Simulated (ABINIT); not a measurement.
AlN (P6_3mc), treated twice.

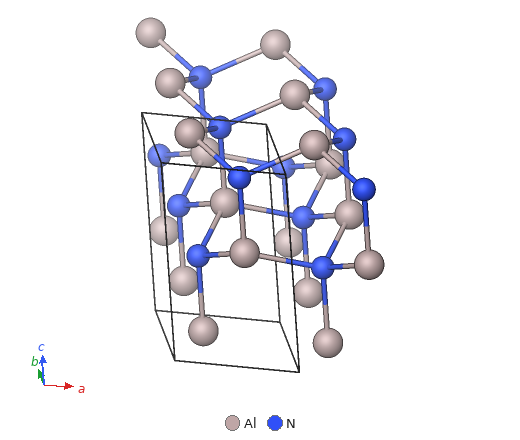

The structure (aluminium light grey, nitrogen blue). 2×3×1 cells are drawn. Some periodic images of atoms are drawn too.

The database entry behind the starting cell differs from later determinations by our own check (inner coordinate u about 0.002 short), so it need not match the best structure at ambient conditions.

```xyz
4
Lattice="3.1130 0.0000 0.0000 -1.5565 2.6959 0.0000 0.0000 0.0000 4.9810" Properties=species:S:1:pos:R:3 pbc="T T T"
Al    0.0000    1.7973    0.0000
Al    1.5565    0.8986    2.4905
N     0.0000    1.7973    1.8928
N     1.5565    0.8986    4.3833
```

The cell and positions come from the Crystallography Open Database and are kept as given unless a step says otherwise.

The first (ABINIT, G0W0 on PBE, norm-conserving files, 3×3×4 mesh, 75 bands, screening to 136.1 eV, Godby-Needs plasmon pole) moved the gap on the mesh from 4.22 eV to 5.36 eV.

What gap does the second give (ABINIT, self-consistent COHSEX on PBE, norm-conserving files, 3×3×4 mesh, 75 bands, screening to 136.1 eV, static, carried to self-consistency)?

7.24 eV, that is +1.88 eV from the first. The static self-energy lacks the factor Z, and iterating it weakens the screening, so it overshoots.

The 3×3×4 mesh is coarse for this cell, which bears on the long-range parts of exchange and screening.

In the updated screening the q = 0 part is built from Kohn-Sham bands under a rigid shift, the other q from the quasiparticle levels.

Measured cost of this study's runs, whether or not they are used above (ABINIT, PBE, AlN, 4 atoms, cutoff 36 Ha), all on 8 MPI ranks of AMD EPYC 9R45 (Zen 5), shared host:

| run | k-mesh | bands | screening cutoff | frequencies | runs | wall time |
| --- | --- | --- | --- | --- | --- | --- |
| SCF | 6×6×4 | – | – | – | 1 | 3.5 s |
| states at fixed density | 3×3×4 | 83 | – | – | 1 | 15 s |
| screening | 3×3×4 | 75 | 5 Ha | plasmon pole | 1 | 3.2 s |
| G0W0 self-energy | 3×3×4 | 75 | 5 Ha | plasmon pole | 1 | 2 s |
| self-consistent COHSEX self-energy, one cycle | 3×3×4 | 75 | 5 Ha | – | 5 | 8.1 to 8.9 s each |
| screening, one cycle | 3×3×4 | 75 | 5 Ha | – | 8 | 2.2 to 2.7 s each |

Each time is that of one step. Some steps read the files of earlier runs, which need not all be listed here.

[Paths, hosts, dates, memory and timing lines, banners, echoed tables and standing remarks are left out of the program output.]

[Logs are printed without paths, hosts, clocks, repeated set-up lines and the standing remarks that a program may print on its own settings, such as how far it seeks lower states.]

[Runs of the session that timed out or met a known fault of the program may be left out.]

[Hosts, paths, dates, database ids (printed as entryN), source tags and the programs' standing remarks are cut or masked in the printed files.]

[G0W0 gaps are taken among the corrected bands and points alone; a level outside them can change the order at an edge.]

[Where the unnamed code stands beside ABINIT at settings called matched, ABINIT's density can come from a denser mesh and the files from another edition; pairs whose starting gaps differed by over 0.03 eV were left out, so agreement reads better than it is.]
